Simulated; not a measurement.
# GaAs: what the fields show

The calculation's input:

```
crystal:
  lattice:
    - [0.0, 2.82685, 2.82685]
    - [2.82685, 0.0, 2.82685]
    - [2.82685, 2.82685, 0.0]
  atoms:
    - { symbol: As, position: [0.75, 0.75, 0.75] }
    - { symbol: Ga, position: [0.0, 0.0, 0.0] }
hamiltonian:
  xc: pbe
  pseudopotentials: { kind: paw }
kpoints:
  mp_grid: { grid: [8, 8, 8] }
scf:
  occupations: { method: fermi_dirac, width: 0.05 }
basis:
  ecutwfc: "300 eV"
output:
  forces: true
  stress: true
  eigenvalues: true
  write_density: true
  write_potential: true
  elf: true
  volumetric_format: npy
```

Launched as:

```sh
dft run input.yaml --threads 2 --pin off --max-ram 5120MiB --backend cpu --events-out ev --progress --plain --runs-dir out
```

Below, planes, directions and counts refer to the conventional cell (a = 5.65 Å, b = 5.65 Å, c = 5.65 Å, α = 90.00°, β = 90.00°, γ = 90.00°).

Space group F-43m; computed pressure about 3 GPa in this cell; the program warned that the cutoff is below the recommended one.

Method: Kohn-Sham DFT of a periodic cell, PBE, built-in PAW.

The density is the valence pseudo-density of a PAW calculation; it isn't the true density close to the nuclei.

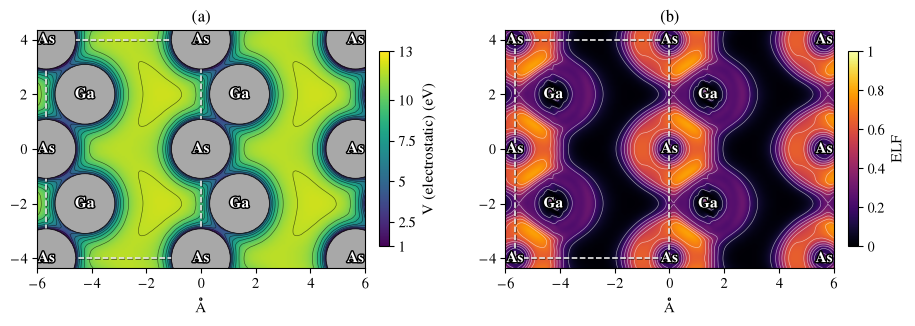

Figure 1. (a) electrostatic potential (local pseudopotential plus Hartree) felt by an electron; (b) ELF on the (011) plane of the conventional cell. Grey discs cover the atomic cores in the potential map.

**Describe what can be read from this map.**

- Atoms in the plane: As and Ga.
- Ga–As (2.45 Å): the ELF peaks at about 0.80 between the atoms: a shared electron pair.
- The features right at Ga lie inside the PAW spheres, where the map follows smoothed inner orbitals and isn't to be read closely.
- Outside the cores the potential energy rises away from the atoms and is highest about 2.4 Å from the nearest atoms; its zero is arbitrary.

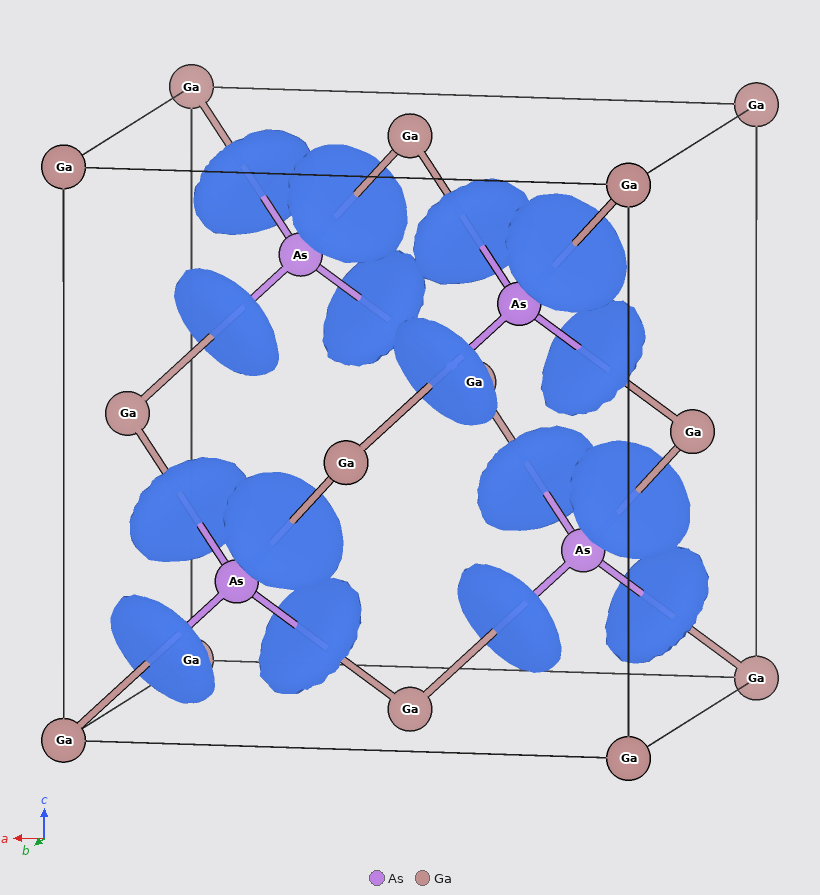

Figure 2. Isosurface of the ELF at 0.7 (blue), seen at an oblique angle. Core shells and regions of very low density are left out. Sticks mark near contacts.

**Where are the electrons localised?**

The surface consists of 16 regions between bonded As–Ga atoms (shared pairs), counted in one cell of 8 atoms. Any copies at cell faces, edges or corners count once.

**Does the calculation make it a metal, or give it a gap?**

It is gapped, with a Kohn–Sham gap of 0.51 eV on the k-point mesh (the band edges may lie off the mesh, which would make the gap smaller).

Cost: the PBE single point behind this (2 atoms in its input) took 1.2 s of wall time on 2 threads of Arm Neoverse V1, with a peak memory of 0.28 GiB. The host was shared, so the time is rough. The program was a development build.
